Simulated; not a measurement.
# HgSe (model structure): what the settings do to the optical spectrum

Settings are changed, step by step, from a base run on HgSe (model structure). The cell was made here by substitution or stacking, whether or not such a phase is known.

Calculated with an electronic-structure code; DFT, PBE, plane-wave PAW, default files, scalar-relativistic, independent-particle optical response without local fields.

In doubt: masses and optical values from hybrid runs of this build are listed as unsure, which bears on optical spectra.

## (1) Set-up

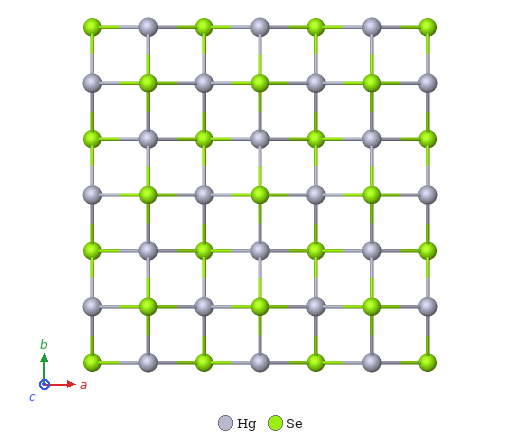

Start, viewed from above; mercury light grey, selenium green. 3×3×1 cells are drawn. Some periodic images of atoms are drawn too.

The cell holds 4 atoms: 2 Hg and 2 Se. Its edges and angles: a = 4.260 Å, b = 4.260 Å, c = 30.002 Å, α = 90.0°, β = 90.0°, γ = 90.0°. All Zn replaced by Hg in a single layer of ZnSe. Vacuum lies along c. The height across the vacuum is the one that the program set for its solve, not the one typed.

## (2) Relaxation

Spectra hang on bond lengths, so the cell is first brought to its minimum.

This step: DFT, PBE, plane-wave PAW, default files, scalar-relativistic, relaxation.

input.yaml reads:

```yaml
crystal:
  lattice:
    - [4.26046778, 0.0, 0.0]
    - [0.0, 4.26046778, 0.0]
    - [0.0, 0.0, 18.9900116]
  atoms:
    - { symbol: Hg, position: [0.0, 0.5, 0.5] }
    - { symbol: Hg, position: [0.5, 0.0, 0.5] }
    - { symbol: Se, position: [0.0, 0.0, 0.41834628] }
    - { symbol: Se, position: [0.5, 0.5, 0.58165372] }
  periodic: [true, true, false]
kpoints:
  mp_grid: { grid: [6, 6, 1] }
scf:
  occupations: { method: fermi_dirac, width: 0.05 }
hamiltonian:
  xc: pbe
  pseudopotentials: { kind: paw }
output:
  forces: true
  stress: true
relax:
  f_tol: 0.02
  max_steps: 50
  cell: {}
```

Run with:

```
$ dft run input.yaml --threads 4 --pin off --max-ram 8192MiB --backend cpu --events-out ev --progress --plain --runs-dir out
```

Numbers of over 12 decimals in the logs are rounded to 6 here.

The program printed:

```text
[...]
F+E_penalty+E_count = -38564.99634575 eV   max|allowed force component| = 5.863e-3 eV/Å   (the final SCF, on the basis selected at the relaxed cell)
  cell:  # Å, volume = 624.4216 Å³
    - [4.562058, 0.0, 0.0]
    - [0.0, 4.562058, 0.0]
    - [0.0, 0.0, 30.002420]
  atoms:
    - { symbol: Hg, position: [0, 0.5, 0.316475] }
    - { symbol: Hg, position: [0.5, 0, 0.316475] }
    - { symbol: Se, position: [0, 0, 0.262635] }
    - { symbol: Se, position: [0.5, 0.5, 0.370314] }
[key lines of the parts left out:]
SCF converged after 9 iterations
Free energy (F): -38564.996346 eV
Fermi energy:    -5.545311 eV
P = ½ c Tr σ = 0.0132 N/m
```

Wall time 14 s (4 threads of Intel Xeon Platinum 8559C (Emerald Rapids), shared host); peak memory 1.1 GiB; 51 s of CPU time.

With the open boundary the program solves in a cell lengthened to 30.0 Å along the normal; volumes below are of that cell.

The steps of the relaxation:

```csv
step,energy less that of the first step (eV),largest force component (eV/Å),volume (Å³)
1,0.0000,2.1055,544.59
2,-0.5284,0.0127,560.50
3,-0.6192,0.0107,591.11
4,-0.6475,0.0056,617.78
5,-0.6486,0.0053,624.42
6*,-0.6509,0.0059,624.42
```

Relaxation steps marked * repeat the geometry before them on a plane-wave basis chosen anew for their cell, so energy and pressure can jump there.

Forces are held to the 16 operations that the run works with; a distortion that breaks them can't arise in this run.

```csv
cell as run,before,after,change
a (Å),4.260,4.562,+7.1 %
b (Å),4.260,4.562,+7.1 %
```

The atoms that moved most (Å, along periodic axes as changes of fractional coordinates times the final cell, across vacuum about the mean position):

```csv
atom,dx,dy,dz,length
Se3,0.000,0.000,-0.065,0.065
Se4,0.000,0.000,0.065,0.065
```

The relaxation ends with a largest force component of 0.0059 eV/Å.

## (3) Spectrum

With the density converged, the vertical transitions are summed over the zone.

This step: DFT, PBE, plane-wave PAW, default files, scalar-relativistic, independent-particle optical response without local fields.

input.yaml reads:

```yaml
crystal:
  lattice:
    - [4.5620580743, 0.0, 0.0]
    - [0.0, 4.5620580743, 0.0]
    - [0.0, 0.0, 18.23]
  atoms:
    - { symbol: Hg, position: [0.0, 0.5, 0.5] }
    - { symbol: Hg, position: [0.5, 0.0, 0.5] }
    - { symbol: Se, position: [0.0, 0.0, 0.4113927681] }
    - { symbol: Se, position: [0.5, 0.5, 0.5886072319] }
kpoints:
  mp_grid: { grid: [6, 6, 1] }
scf:
  occupations: { method: fixed }
hamiltonian:
  xc: pbe
  pseudopotentials: { kind: paw }
output:
  optics:
    e_range: [0, 10]
    de: 0.05
    sigma: 0.05
    nscf_kmesh: { grid: [10, 10, 1] }
    bands: { spectra_wanted_up_to: 10 }
```

The program printed:

```text
[...]
Crystal: 4 atoms, lattice volume = 379.410 Å³
Basis set: ecut = 420 eV, 7421 PW (Γ)
Bands: 44, of which v1, the nominal top of the filled ones, is band 36 counted from 1 (35 counted from 0)
[...]
k-points: 10 of 36
[...]
SCF 1 converged in 10 iterations: F = -38564.996379 eV  dr2 = 3.07e-12
[...]
SCF converged after 10 iterations
Free energy (F): -38564.996379 eV
[...]
Fermi energy:    -1.612188 eV
[...]
(head of the table of spectra)
# eps_inf(xx yy zz) = 4.387808 4.387808 3.346757
# eps_inf_bands = all
# eps_inf_summed_bands(xx yy zz) = 4.298075 4.298075 3.256214
# eps_inf_completed(xx yy zz) = 4.387808 4.387808 3.346757
# k_sum = mesh_cells
# eps2_relative_error = 0.0008
# eps_inf_relative_error = 0.0038
# f_sum_n_eff(xx yy zz) = 21.491513 21.491513 21.304675 of n_electrons = 72.000000
# f_sum_n_eff_momentum_only(xx yy zz) = 17.189677 17.189677 17.028982
# n_bands = 72
# n_bands_set_by = photon_energy
# valid_up_to_ev = 14.190575
# evaluated_top_ev = 129.600000
# all_electron_strengths = true
# band_completion = completed
# lanczos_steps = 12
# wanted_up_to_ev = 10.000000
# change_inside_cells = 0.0013 (estimated)
```

Run time: 25 s. Hardware: 4 threads; peak memory 1.6 GiB.

This step gave:

* static polarisability along x: 4.915 Å
* onset (0.5 % absorbance, or the direct gap if higher): 1.264 eV
* strongest absorbance peak: 6.136 eV
* peak absorbance: 21.54 %
* least direct gap on the mesh: 0.4982 eV
* bands summed: 72
* spectra valid up to: 14.19 eV
* program's estimate of the k-sum error in Im epsilon: 0.08 %
* electrons in the f-sum: 21.49

The absorbance of the free sheet, E ∥ x or y has structure finer than the step of the table below, so its rows give means over 0.5 eV, whole bins alone (the curve runs from 0 to 10 eV). Peaks (eV: height): 2.60: 17.1, 6.15: 21.4, 7.75: 11.8.

Absorbance of the free sheet, E ∥ x or y against photon energy; means over each step:

```csv
photon energy (eV),"absorbance of the free sheet, E ∥ x or y (%)"
0.5,0
1.0,0.0130
1.5,2.46
2.0,5.72
2.5,14.0
3.0,7.55
3.5,4.37
4.0,3.22
4.5,2.43
5.0,4.39
5.5,13.1
6.0,18.8
6.5,11.3
7.0,8.77
7.5,7.18
8.0,9.53
8.5,6.79
9.0,4.76
9.5,2.57
```

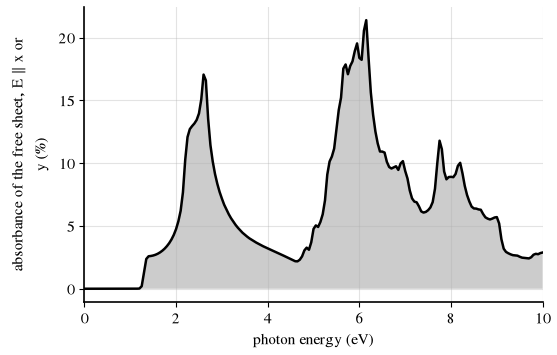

Absorbance of the free sheet, E ∥ x or y, plotted against photon energy.

## (4) PBE on a coarse mesh, 5×5×1

To tell the functional's effect from that of the sum over k, the base functional is repeated as a sum at the points of a coarse mesh.

input.yaml, the sections that differ from step 3:

```yaml
kpoints:
  mp_grid: { grid: [4, 4, 1] }
scf:
  occupations: { method: fixed }
  n_extra_bands: 18
output:
  optics:
    e_range: [0, 10]
    de: 0.05
    sigma: 0.15
    nscf_kmesh: { grid: [5, 5, 1] }
    kdotp_interpolation: "off"
    bands: scf
# crystal, hamiltonian: as in step 3
```

The program printed:

```text
[...]
Crystal: 4 atoms, lattice volume = 379.410 Å³
Basis set: ecut = 420 eV, 7421 PW (Γ)
Bands: 54, of which v1, the nominal top of the filled ones, is band 36 counted from 1 (35 counted from 0)
[...]
k-points: 6 of 16
[...]
SCF 1 converged in 10 iterations: F = -38564.949748 eV  dr2 = 9.50e-13
[...]
SCF converged after 10 iterations
Free energy (F): -38564.949748 eV
[...]
Fermi energy:    -1.593985 eV
[...]
(head of the table of spectra)
# eps_inf(xx yy zz) = 5.017065 5.017065 3.199237
# eps_inf_bands = summed_by_request
# eps_inf_summed_bands(xx yy zz) = 5.017065 5.017065 3.199237
# k_sum = mesh_points (output.optics.kdotp_interpolation: off)
# eps_inf_relative_error = 0.1971
# f_sum_n_eff(xx yy zz) = 18.516135 18.516135 17.257569 of n_electrons = 72.000000
# f_sum_n_eff_momentum_only(xx yy zz) = 15.090782 15.090782 14.144486
# n_bands = 54
# valid_up_to_ev = 10.175984
# evaluated_top_ev = 126.350000
# all_electron_strengths = true
```

Elapsed: 3.2 s, on 4 threads; peak memory 0.81 GiB; 10 s of CPU time.

Read-outs, printed or worked out from the files:

```
static polarisability along x : 5.828 Å
least direct gap on the mesh  : 0.4801 eV
bands summed                  : 54
spectra valid up to           : 10.18 eV
electrons in the f-sum        : 18.52
```

The sum runs over mesh points 0.28 Å⁻¹ apart with no interpolation, so peaks are partly noise of the mesh and static values carry its error.

The absorbance of the free sheet has structure finer than the step of the table below, so its rows give means over 0.5 eV, whole bins alone (the curve runs from 0 to 10 eV). Peaks (eV: height): base run 2.60: 17.1, 6.15: 21.4, 7.75: 11.8; PBE on a coarse mesh, 5×5×1 2.20: 19.6, 4.15: 7.59, 5.00: 8.42, 5.95: 22.4, 7.00: 13.8, 7.80: 13.2, 8.60: 9.89.

The runs together. Absorbance of the free sheet against photon energy; means over each step:

```csv
photon energy (eV),base run (%),"PBE on a coarse mesh, 5×5×1 (%)"
0.5,0,0
1.0,0.0130,0.532
1.5,2.46,3.39
2.0,5.72,10.6
2.5,14.0,16.3
3.0,7.55,3.11
3.5,4.37,2.58
4.0,3.22,4.43
4.5,2.43,2.75
5.0,4.39,5.00
5.5,13.1,13.1
6.0,18.8,18.0
6.5,11.3,9.57
7.0,8.77,10.7
7.5,7.18,6.35
8.0,9.53,10.0
8.5,6.79,7.69
9.0,4.76,2.96
9.5,2.57,3.02
```

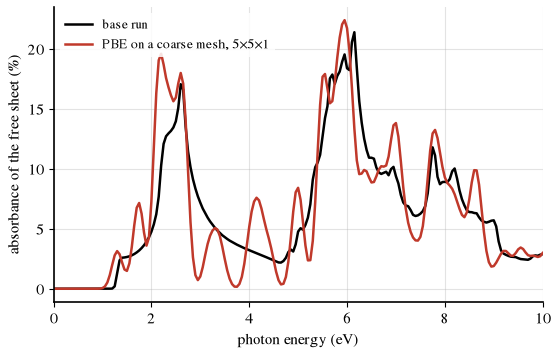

Absorbance of the free sheet against photon energy.

The static polarisability goes from 4.91 to 5.83 Å and the least direct gap goes from 0.498 to 0.480 eV, in 13 % of the base run's time. The lines are 0.15 eV wide here and 0.05 eV there, which moves peaks by itself.

## (5) Hybrid HSE06

A hybrid functional mixes in exact exchange, which opens the gap towards quasiparticle values at a higher cost.

This step: DFT, HSE06, plane-wave PAW, default files, scalar-relativistic, independent-particle optical response without local fields.

Changes to input.yaml since step 4:

```diff
@@ -16,3 +16,3 @@
 hamiltonian:
-  xc: pbe
+  xc: hse06
   pseudopotentials: { kind: paw }
@@ -23,4 +23,3 @@
     sigma: 0.15
-    nscf_kmesh: { grid: [5, 5, 1] }
-    kdotp_interpolation: "off"
+    nscf_kmesh: { grid: [6, 6, 1] }
     bands: scf
```

The program printed:

```text
[...]
Crystal: 4 atoms, lattice volume = 379.410 Å³
Basis set: ecut = 420 eV, 7421 PW (Γ)
Bands: 54, of which v1, the nominal top of the filled ones, is band 36 counted from 1 (35 counted from 0)
[...]
k-points: 6 of 16
[...]
SCF 4 converged in 4 iterations: F = -38574.565237 eV  dr2 = 1.78e-12
[...]
Free energy (F): -38574.565237 eV
[...]
Fermi energy:    -2.158041 eV
[...]
(head of the table of spectra)
# eps_inf(xx yy zz) = 3.249985 3.249985 2.614222
# eps_inf_bands = summed_by_request
# eps_inf_summed_bands(xx yy zz) = 3.249985 3.249985 2.614222
# k_sum = mesh_points (a hybrid's exchange is known at the k-points alone)
# f_sum_n_eff(xx yy zz) = 19.696086 19.696086 18.919803 of n_electrons = 72.000000
# f_sum_n_eff_momentum_only(xx yy zz) = 12.729113 12.729113 12.357288
# n_bands = 54
# valid_up_to_ev = 7.949556
# loss_band_truncation_warned_of = loss_summed_bands_xx loss_summed_bands_yy loss_summed_bands_zz
# evaluated_top_ev = 132.100000
# all_electron_strengths = true
```

Wall time 8.4 min (4 threads); peak memory 4.5 GiB.

Read-outs, printed or worked out from the files:

```
static polarisability along x : 3.264 Å
least direct gap on the mesh  : 1.354 eV
spectra valid up to           : 7.950 eV
electrons in the f-sum        : 19.70
```

The sum runs over mesh points 0.23 Å⁻¹ apart with no interpolation, so peaks are partly noise of the mesh and static values carry its error.

The runs together. The absorbance of the free sheet by photon energy; read off at these points:

```csv
photon energy (eV),yardstick (%),hybrid HSE06 (%)
0.0,0,0
1.0,0.0553,0
2.0,7.25,2.00
2.2,19.6,1.51
2.6,18.0,1.91
3.0,1.02,9.63
3.5,2.48,16.9
4.0,5.14,3.72
5.0,8.42,7.14
5.6,16.7,3.33
6.0,21.7,4.96
7.0,13.8,19.2
8.0,9.29,-
9.0,1.89,-
10.0,2.98,-
```

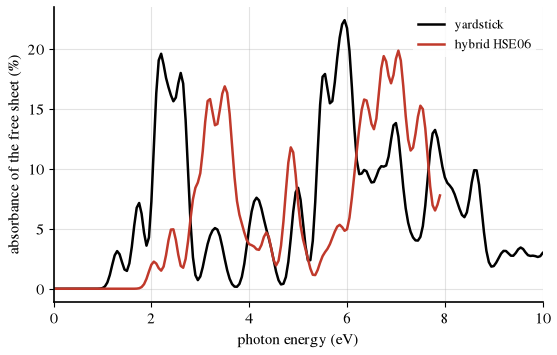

Absorbance of the free sheet against photon energy.

Against “PBE on a coarse mesh, 5×5×1”: The static polarisability goes from 5.83 to 3.26 Å and the least direct gap goes from 0.480 to 1.35 eV, at 158 times that run's time.

## (6) Line width, 0.2 eV

The broadening is typed; it stands in for lifetimes and for the finite mesh, and it sets peak heights.

This step: DFT, PBE, plane-wave PAW, default files, scalar-relativistic, independent-particle optical response without local fields.

Changes to input.yaml since step 5:

```diff
@@ -11,8 +11,7 @@
 kpoints:
-  mp_grid: { grid: [4, 4, 1] }
+  mp_grid: { grid: [6, 6, 1] }
 scf:
   occupations: { method: fixed }
-  n_extra_bands: 18
 hamiltonian:
-  xc: hse06
+  xc: pbe
   pseudopotentials: { kind: paw }
@@ -22,4 +21,4 @@
     de: 0.05
-    sigma: 0.15
-    nscf_kmesh: { grid: [6, 6, 1] }
-    bands: scf
+    sigma: 0.2
+    nscf_kmesh: { grid: [10, 10, 1] }
+    bands: { spectra_wanted_up_to: 10 }
```

The program printed:

```text
[...]
Crystal: 4 atoms, lattice volume = 379.410 Å³
Basis set: ecut = 420 eV, 7421 PW (Γ)
Bands: 44, of which v1, the nominal top of the filled ones, is band 36 counted from 1 (35 counted from 0)
[...]
k-points: 10 of 36
[...]
SCF 1 converged in 10 iterations: F = -38564.996379 eV  dr2 = 3.07e-12
[...]
SCF converged after 10 iterations
Free energy (F): -38564.996379 eV
[...]
Fermi energy:    -1.612188 eV
[...]
(head of the table of spectra)
# eps_inf(xx yy zz) = 4.397636 4.397636 3.351836
# eps_inf_bands = all
# eps_inf_summed_bands(xx yy zz) = 4.312617 4.312617 3.265382
# eps_inf_completed(xx yy zz) = 4.397636 4.397636 3.351836
# k_sum = mesh_cells
# eps2_relative_error = 0.0011
# eps_inf_relative_error = 0.0039
# f_sum_n_eff(xx yy zz) = 22.005518 22.005518 21.772659 of n_electrons = 72.000000
# f_sum_n_eff_momentum_only(xx yy zz) = 17.555615 17.555615 17.373587
# n_bands = 75
# n_bands_set_by = photon_energy
# valid_up_to_ev = 14.265422
# evaluated_top_ev = 131.150000
# all_electron_strengths = true
# band_completion = completed
# lanczos_steps = 11
# wanted_up_to_ev = 10.000000
# change_inside_cells = 0.0019 (estimated)
```

The job ended after 23 s (4 threads; peak memory 1.6 GiB; 86 s of CPU time).

This step gave:

* static polarisability along x: 4.929 Å
* onset (0.5 % absorbance, or the direct gap if higher): 1.189 eV
* strongest absorbance peak: 6.019 eV
* peak absorbance: 18.82 %
* least direct gap on the mesh: 0.4982 eV
* bands summed: 75
* spectra valid up to: 14.27 eV
* program's estimate of the k-sum error in Im epsilon: 0.11 %
* electrons in the f-sum: 22.01

The absorbance of the free sheet has structure finer than the step of the table below, so its rows give means over 0.5 eV, whole bins alone (the curve runs from 0 to 10 eV). Peaks (eV: height): base run 2.60: 17.1, 6.15: 21.4, 7.75: 11.8; line width, 0.2 eV 2.55: 14.3, 6.00: 18.8, 7.85: 9.55.

The runs together. Absorbance of the free sheet against photon energy; means over each step:

```csv
photon energy (eV),base run (%),"line width, 0.2 eV (%)"
0.5,0,4.0e-5
1.0,0.0130,0.161
1.5,2.46,2.32
2.0,5.72,6.03
2.5,14.0,13.2
3.0,7.55,8.11
3.5,4.37,4.47
4.0,3.22,3.24
4.5,2.43,2.56
5.0,4.39,4.70
5.5,13.1,12.8
6.0,18.8,18.1
6.5,11.3,12.0
7.0,8.77,8.72
7.5,7.18,7.43
8.0,9.53,9.24
8.5,6.79,6.95
9.0,4.76,4.76
9.5,2.57,2.68
```

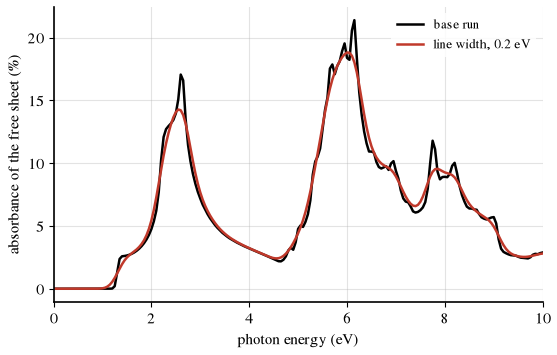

Absorbance of the free sheet, plotted against photon energy.

The static polarisability goes from 4.91 to 4.93 Å, the least direct gap stays at 0.498 eV, the onset goes from 1.26 to 1.19 eV and the strongest peak goes from 6.14 to 6.02 eV, at about the same cost.

## (7) Scissors of 0.8 eV

A scissors shift moves all empty bands up rigidly, as a cheap stand-in for the quasiparticle correction.

Changes to input.yaml since step 6:

```diff
@@ -21,3 +21,4 @@
     de: 0.05
-    sigma: 0.2
+    sigma: 0.05
+    scissors: 0.8
     nscf_kmesh: { grid: [10, 10, 1] }
```

The program printed:

```text
[...]
Crystal: 4 atoms, lattice volume = 379.410 Å³
Basis set: ecut = 420 eV, 7421 PW (Γ)
Bands: 44, of which v1, the nominal top of the filled ones, is band 36 counted from 1 (35 counted from 0)
[...]
k-points: 10 of 36
[...]
SCF 1 converged in 10 iterations: F = -38564.996379 eV  dr2 = 3.07e-12
[...]
SCF converged after 10 iterations
Free energy (F): -38564.996379 eV
[...]
Fermi energy:    -1.612188 eV
[...]
(head of the table of spectra)
# eps_inf(xx yy zz) = 3.677414 3.677414 2.926262
# eps_inf_bands = all
# eps_inf_summed_bands(xx yy zz) = 3.584562 3.584562 2.832657
# eps_inf_completed(xx yy zz) = 3.677414 3.677414 2.926262
# k_sum = mesh_cells
# eps2_relative_error = 0.0009
# eps_inf_relative_error = 0.0038
# f_sum_n_eff(xx yy zz) = 20.890023 20.890023 20.665823 of n_electrons = 72.000000
# f_sum_n_eff_momentum_only(xx yy zz) = 16.761529 16.761529 16.544459
# n_bands = 68
# n_bands_set_by = photon_energy
# valid_up_to_ev = 14.414150
# evaluated_top_ev = 129.700000
# all_electron_strengths = true
# band_completion = completed
# lanczos_steps = 12
# wanted_up_to_ev = 10.000000
# change_inside_cells = 0.0013 (estimated)
```

Wall time 24 s (4 threads); peak memory 1.5 GiB; 92 s of CPU time.

Read-outs, printed or worked out from the files:

```
static polarisability along x                         : 3.884 Å
onset (0.5 % absorbance, or the direct gap if higher) : 2.055 eV
strongest absorbance peak                             : 6.936 eV
peak absorbance                                       : 23.58 %
least direct gap on the mesh                          : 1.298 eV
bands summed                                          : 68
spectra valid up to                                   : 14.41 eV
program's estimate of the k-sum error in Im epsilon   : 0.09 %
electrons in the f-sum                                : 20.89
```

(Part 1 of 2 ends here.)

[Logs are printed without paths, hosts, clocks, repeated set-up lines and the standing remarks that a program may print on its own settings, such as how far it seeks lower states.]

[Hosts, paths, dates, database ids (printed as entryN), source tags and the programs' standing remarks are cut or masked in the printed files.]
